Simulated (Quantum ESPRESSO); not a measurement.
Run report: NiO2, dielectric calculation (part 1 of 2)

System: NiO2 (P-3m1, 3 atoms in the cell).
Method: Kohn-Sham DFT of a periodic cell, PBE, DFT+U, SSSP 1.3 efficiency PBE, spin-polarised (Quantum ESPRESSO 7.5).

The structure derives from a Materials Project entry.

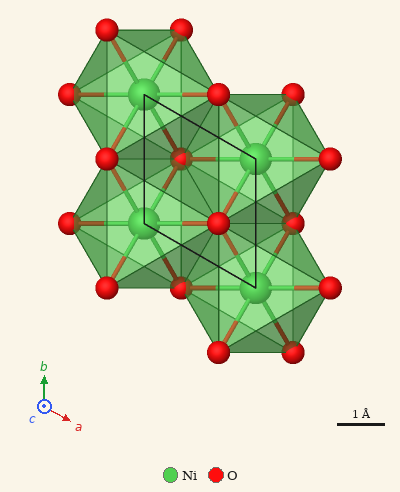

**Figure 1.** The structure (polyhedral view of the cell of the calculation, along the c axis; polyhedra are completed across the faces of the cell).

**Summary**

| quantity | value |
| --- | --- |
| outcome | converged |
| space group (tolerance 0.01 Å) | P-3m1 (164) |
| electrons treated | 30 |
| free energy | −5799.6041 eV |
| Fermi energy | 7.309 eV |
| gap on the k-point mesh | 1.63 eV |
| net moment of the cell | 0.00 μB |
| integrated absolute moment | 0.00 μB |
| pressure | 2.56 GPa |
| largest force (length of the vector) | 0.038 eV/Å |
| ε∞ (xx, yy, zz) | 12.30, 12.30, 3.77 |
| Born charges (mean of the diagonal) | Ni1 (2.84 e); O2, O3 (−1.41 e) |
| hardware | 1 thread of Arm Neoverse V2, 24 GiB of memory available, shared host |
| wall time | 3.1 min |
| peak memory | 0.18 GiB |

**Remarks**

The record of the run, not the program, notes: mesh may be thin for the dielectric tensor. Points of doubt noted for this run: coarse mesh; mesh may be thin for the dielectric tensor. The k-point mesh is coarse for a cell of this size, so the results may not be converged.

**The input**
```
&CONTROL
  calculation = 'scf'
  prefix = 'pwscf'
  outdir = './tmp'
  pseudo_dir = './pseudo'
  tprnfor = .true.
  tstress = .true.
  disk_io = 'low'
/
&SYSTEM
  ibrav = 0
  nat = 3
  ntyp = 2
  ecutwfc = 55
  ecutrho = 440
  nbnd = 25
  occupations = 'smearing'
  smearing = 'fd'
  degauss = 0.00367493
  nspin = 2
  starting_magnetization(1) = 0.0556
  starting_magnetization(2) = 0
/
&ELECTRONS
  conv_thr = 6d-10
  electron_maxstep = 120
  mixing_beta = 0.3
/
ATOMIC_SPECIES
Ni    58.6934 ni_pbe_v1.4.uspp.F.UPF
O     15.9990 O.pbe-n-kjpaw_psl.0.1.UPF
CELL_PARAMETERS angstrom
   2.7987818650    0.0000000000    0.0000000000
  -1.3993909325    2.4238161948    0.0000000000
   0.0000000000    0.0000000000    4.6182730000
ATOMIC_POSITIONS crystal
Ni     0.0000000000    0.0000000000    0.5000000000
O      0.3333333333    0.6666666667    0.2939610000
O      0.6666666667    0.3333333333    0.7060390000
K_POINTS automatic
6 6 2 0 0 1
HUBBARD {atomic}
U Ni-3d 6.0
```

**File scf2.in**
```
&CONTROL
  calculation = 'scf'
  prefix = 'pwscf'
  outdir = './tmp'
  pseudo_dir = './pseudo'
  tprnfor = .true.
  tstress = .true.
  disk_io = 'low'
/
&SYSTEM
  ibrav = 0
  nat = 3
  ntyp = 2
  ecutwfc = 55
  ecutrho = 440
  nbnd = 25
  occupations = 'fixed'
  nspin = 2
  starting_magnetization(1) = 0.0556
  starting_magnetization(2) = 0
  tot_magnetization = 0
/
&ELECTRONS
  conv_thr = 1d-13
  electron_maxstep = 120
  mixing_beta = 0.3
  startingpot = 'file'
  startingwfc = 'file'
/
ATOMIC_SPECIES
Ni    58.6934 ni_pbe_v1.4.uspp.F.UPF
O     15.9990 O.pbe-n-kjpaw_psl.0.1.UPF
CELL_PARAMETERS angstrom
   2.7987818650    0.0000000000    0.0000000000
  -1.3993909325    2.4238161948    0.0000000000
   0.0000000000    0.0000000000    4.6182730000
ATOMIC_POSITIONS crystal
Ni     0.0000000000    0.0000000000    0.5000000000
O      0.3333333333    0.6666666667    0.2939610000
O      0.6666666667    0.3333333333    0.7060390000
K_POINTS automatic
6 6 2 0 0 1
HUBBARD {atomic}
U Ni-3d 6.0
```

**File ph.in**
```
dielectric of NiO2
&INPUTPH
  prefix = 'pwscf'
  outdir = './tmp'
  tr2_ph = 1d-16
  fildyn = 'dyn'
  niter_ph = 60
  alpha_mix(1) = 0.7
  epsil = .true.
  trans = .false.
  zeu = .true.
/
0.0000000000 0.0000000000 0.0000000000
```

Run as:
```bash
OMP_NUM_THREADS=1 pw.x -in pw.in > pw.out
OMP_NUM_THREADS=1 pw.x -in scf2.in > scf2.out
OMP_NUM_THREADS=1 ph.x -in ph.in > ph.out
```

**What the program printed**
```
This program is part of the open-source Quantum ESPRESSO suite
     for quantum simulation of materials; please cite
         "P. Giannozzi et al., J. Phys.:Condens. Matter 21 395502 (2009);
         "P. Giannozzi et al., J. Phys.:Condens. Matter 29 465901 (2017);
         "P. Giannozzi et al., J. Chem. Phys. 152 154105 (2020);
          URL
     in publications or presentations arising from this work. More details at

     file O.pbe-n-kjpaw_psl.0.1.UPF: wavefunction(s)  2P renormalized
     Message from routine setup:
     using ibrav=0 with symmetry is DISCOURAGED, use correct ibrav instead

     G-vector sticks info
     --------------------
     sticks:   dense  smooth     PW     G-vecs:    dense   smooth      PW
     Sum         847     421    121                32957    11621    1967

     Using Slab Decomposition

     bravais-lattice index     =            0
     lattice parameter (alat)  =       5.2889  a.u.
     unit-cell volume          =     211.4194 (a.u.)^3
     number of atoms/cell      =            3
     number of atomic types    =            2
     number of electrons       =        30.00
     number of Kohn-Sham states=           25
     kinetic-energy cutoff     =      55.0000  Ry
     charge density cutoff     =     440.0000  Ry
     scf convergence threshold =      6.0E-10
     mixing beta               =       0.3000
     number of iterations used =            8  plain     mixing
     Exchange-correlation= SLA  PW   PBX  PBC
                           (   1   4   3   4   0   0   0)
     Hubbard projectors: atomic
     Hubbard parameters of DFT+U (Dudarev formulation) in eV:
     U(Ni-3d) =  6.0000

     Internal variables: lda_plus_u =T, lda_plus_u_kind = 0

     Internal variables: orbital_resolved =F, hub_pot_fix =F, apply_U = F

     celldm(1)=   5.288931  celldm(2)=   0.000000  celldm(3)=   0.000000
     celldm(4)=   0.000000  celldm(5)=   0.000000  celldm(6)=   0.000000

     crystal axes: (cart. coord. in units of alat)
               a(1) = (   1.000000   0.000000   0.000000 )
               a(2) = (  -0.500000   0.866025   0.000000 )
               a(3) = (   0.000000   0.000000   1.650101 )

     reciprocal axes: (cart. coord. in units 2 pi/alat)
               b(1) = (  1.000000  0.577350 -0.000000 )
               b(2) = (  0.000000  1.154701  0.000000 )
               b(3) = (  0.000000 -0.000000  0.606023 )

     PseudoPot. # 1 for Ni read from file:
     ni_pbe_v1.4.uspp.F.UPF
     Pseudo is Ultrasoft + core correction, Zval = 18.0
     Generated by new atomic code, or converted to UPF format
     Using radial grid of  865 points,  6 beta functions with:
                l(1) =   0
                l(2) =   0
                l(3) =   1
                l(4) =   1
                l(5) =   2
                l(6) =   2
     Q(r) pseudized with 10 coefficients,  rinner =    0.980   0.980   0.980
                                                       0.980   0.980

     PseudoPot. # 2 for O  read from file:
     O.pbe-n-kjpaw_psl.0.1.UPF
     Pseudo is Projector augmented-wave + core cor, Zval =  6.0
     Generated using "atomic" code by A. Dal Corso  v.5.0.99 svn rev. 10869
     Shape of augmentation charge: BESSEL
     Using radial grid of 1095 points,  4 beta functions with:
                l(1) =   0
                l(2) =   0
                l(3) =   1
                l(4) =   1
     Q(r) pseudized with 0 coefficients

     atomic species   valence    mass     pseudopotential
     Ni               18.00    58.69340     Ni( 1.00)
     O                 6.00    15.99900     O ( 1.00)

     Starting magnetic structure
     atomic species   magnetization
     Ni              0.056
     O               0.000

     12 Sym. Ops., with inversion, found

   Cartesian axes

     site n.     atom                  positions (alat units)
         1        Ni     tau(   1) = (   0.0000000   0.0000000   0.8250505  )
         2        O      tau(   2) = (  -0.0000000   0.5773503   0.4850654  )
         3        O      tau(   3) = (   0.5000000   0.2886751   1.1650357  )

     number of k points=    10  Fermi-Dirac smearing, width (Ry)=  0.0037
                       cart. coord. in units 2pi/alat
        k(    1) = (   0.0000000   0.0000000   0.1515059), wk =   0.0277778
        k(    2) = (   0.0000000   0.1924501   0.1515059), wk =   0.0833333
        k(    3) = (   0.0000000   0.3849002   0.1515059), wk =   0.0833333
        k(    4) = (   0.0000000  -0.5773503   0.1515059), wk =   0.0833333
        k(    5) = (   0.1666667   0.2886751   0.1515059), wk =   0.1666667
        k(    6) = (   0.1666667   0.4811252   0.1515059), wk =   0.1666667
        k(    7) = (   0.3333333   0.5773503   0.1515059), wk =   0.0555556
        k(    8) = (   0.0000000   0.1924501  -0.1515059), wk =   0.0833333
        k(    9) = (   0.0000000   0.3849002  -0.1515059), wk =   0.0833333
        k(   10) = (  -0.1666667   0.4811252  -0.1515059), wk =   0.1666667

     Dense  grid:    32957 G-vectors     FFT dimensions: (  36,  36,  60)

     Smooth grid:    11621 G-vectors     FFT dimensions: (  25,  25,  45)

     Check: negative core charge=   -0.000008
     Generating pointlists ...
     new r_m :   0.2764 (alat units)  1.4618 (a.u.) for type    1
     new r_m :   0.2764 (alat units)  1.4618 (a.u.) for type    2

     Initial potential from superposition of free atoms

     starting charge      28.0000, renormalised to      30.0000

     STARTING HUBBARD OCCUPATIONS:

     =================== HUBBARD OCCUPATIONS ===================
     ------------------------ ATOM    1 ------------------------
     Tr[ns(  1)] (up, down, total) =   5.00000  3.00000  8.00000
     Atomic magnetic moment for atom   1 =   2.00000
     SPIN  1
     eigenvalues:
       1.000  1.000  1.000  1.000  1.000
     eigenvectors (columns):
       1.000  0.000  0.000  0.000  0.000
       0.000  1.000  0.000  0.000  0.000
       0.000  0.000  1.000  0.000  0.000
       0.000  0.000  0.000  1.000  0.000
       0.000  0.000  0.000  0.000  1.000
     occupation matrix ns (before diag.):
       1.000  0.000  0.000  0.000  0.000
       0.000  1.000  0.000  0.000  0.000
       0.000  0.000  1.000  0.000  0.000
       0.000  0.000  0.000  1.000  0.000
       0.000  0.000  0.000  0.000  1.000
     SPIN  2
     eigenvalues:
       0.600  0.600  0.600  0.600  0.600
     eigenvectors (columns):
       1.000  0.000  0.000  0.000  0.000
       0.000  1.000  0.000  0.000  0.000
       0.000  0.000  1.000  0.000  0.000
       0.000  0.000  0.000  1.000  0.000
       0.000  0.000  0.000  0.000  1.000
     occupation matrix ns (before diag.):
       0.600  0.000  0.000  0.000  0.000
       0.000  0.600  0.000  0.000  0.000
       0.000  0.000  0.600  0.000  0.000
       0.000  0.000  0.000  0.600  0.000
       0.000  0.000  0.000  0.000  0.600

     Number of occupied Hubbard levels =    8.0000

     Atomic wfc used for Hubbard projectors are NOT orthogonalized

     Starting wfcs are   21 randomized atomic wfcs +    4 random wfcs

     Self-consistent Calculation

     iteration #  1     ecut=    55.00 Ry     beta= 0.30
     Davidson diagonalization with overlap
     ethr =  1.00E-02,  avg # of iterations =  5.7

     =================== HUBBARD OCCUPATIONS ===================
     ------------------------ ATOM    1 ------------------------
     Tr[ns(  1)] (up, down, total) =   2.97549  1.45844  4.43392
     Atomic magnetic moment for atom   1 =   1.51705
     SPIN  1
     eigenvalues:
       0.251  0.251  0.808  0.833  0.833
     eigenvectors (columns):
      -0.000 -0.000  1.000 -0.000  0.000
       0.811  0.035  0.000 -0.475 -0.340
      -0.035  0.811  0.000  0.340 -0.475
       0.025 -0.583  0.000  0.473 -0.660
      -0.583 -0.025  0.000 -0.660 -0.473
     occupation matrix ns (before diag.):
       0.808 -0.000 -0.000 -0.000 -0.000
      -0.000  0.449 -0.000  0.000  0.276
      -0.000 -0.000  0.449  0.276 -0.000
      -0.000  0.000  0.276  0.635  0.000
      -0.000  0.276 -0.000  0.000  0.635
     SPIN  2
     eigenvalues:
       0.144  0.144  0.360  0.406  0.406
     eigenvectors (columns):
      -0.000  0.000 -1.000 -0.000 -0.000
       0.722  0.228 -0.000 -0.435  0.487
      -0.228  0.722 -0.000  0.487  0.435
       0.196 -0.623 -0.000  0.565  0.505
      -0.623 -0.196 -0.000 -0.505  0.565
     occupation matrix ns (before diag.):
       0.360 -0.000 -0.000 -0.000 -0.000
      -0.000  0.256 -0.000  0.000  0.130
      -0.000 -0.000  0.256  0.130 -0.000
      -0.000  0.000  0.130  0.294  0.000
      -0.000  0.130 -0.000  0.000  0.294

     Number of occupied Hubbard levels =    4.4339

     total energy              =    -418.03591420 Ry
     estimated scf accuracy    <      25.86362273 Ry

     total magnetization       =     1.35 Bohr mag/cell
     absolute magnetization    =     1.70 Bohr mag/cell

     iteration #  2     ecut=    55.00 Ry     beta= 0.30
     Davidson diagonalization with overlap
     ethr =  1.00E-02,  avg # of iterations =  3.0

     total energy              =    -424.83844915 Ry
     estimated scf accuracy    <      14.55102338 Ry

     total magnetization       =     0.06 Bohr mag/cell
     absolute magnetization    =     0.06 Bohr mag/cell

     iteration #  3     ecut=    55.00 Ry     beta= 0.30
     Davidson diagonalization with overlap
     ethr =  1.00E-02,  avg # of iterations =  1.9

     total energy              =    -426.12809794 Ry
     estimated scf accuracy    <       0.46113757 Ry

     total magnetization       =     0.00 Bohr mag/cell
     absolute magnetization    =     0.53 Bohr mag/cell

     iteration #  4     ecut=    55.00 Ry     beta= 0.30
     Davidson diagonalization with overlap
     ethr =  1.54E-03,  avg # of iterations =  1.1

     total energy              =    -426.24534731 Ry
     estimated scf accuracy    <       0.15853657 Ry

     total magnetization       =     0.00 Bohr mag/cell
     absolute magnetization    =     0.50 Bohr mag/cell

     iteration #  5     ecut=    55.00 Ry     beta= 0.30
     Davidson diagonalization with overlap
     ethr =  5.28E-04,  avg # of iterations =  1.4

     total energy              =    -426.24293433 Ry
     estimated scf accuracy    <       0.14605900 Ry

     total magnetization       =     0.00 Bohr mag/cell
     absolute magnetization    =     0.42 Bohr mag/cell

     iteration #  6     ecut=    55.00 Ry     beta= 0.30
     Davidson diagonalization with overlap
     ethr =  4.87E-04,  avg # of iterations =  1.0

     total energy              =    -426.26045869 Ry
     estimated scf accuracy    <       0.01391746 Ry

     total magnetization       =     0.00 Bohr mag/cell
     absolute magnetization    =     0.40 Bohr mag/cell

     iteration #  7     ecut=    55.00 Ry     beta= 0.30
     Davidson diagonalization with overlap
     ethr =  4.64E-05,  avg # of iterations =  2.1

     total energy              =    -426.26244864 Ry
     estimated scf accuracy    <       0.00088384 Ry

     total magnetization       =     0.00 Bohr mag/cell
     absolute magnetization    =     0.37 Bohr mag/cell

     iteration #  8     ecut=    55.00 Ry     beta= 0.30
     Davidson diagonalization with overlap
     ethr =  2.95E-06,  avg # of iterations =  2.7

     total energy              =    -426.26257637 Ry
     estimated scf accuracy    <       0.00020375 Ry

     total magnetization       =     0.00 Bohr mag/cell
     absolute magnetization    =     0.33 Bohr mag/cell

     iteration #  9     ecut=    55.00 Ry     beta= 0.30
     Davidson diagonalization with overlap
     ethr =  6.79E-07,  avg # of iterations =  1.0

     total energy              =    -426.26269149 Ry
     estimated scf accuracy    <       0.00025645 Ry
```
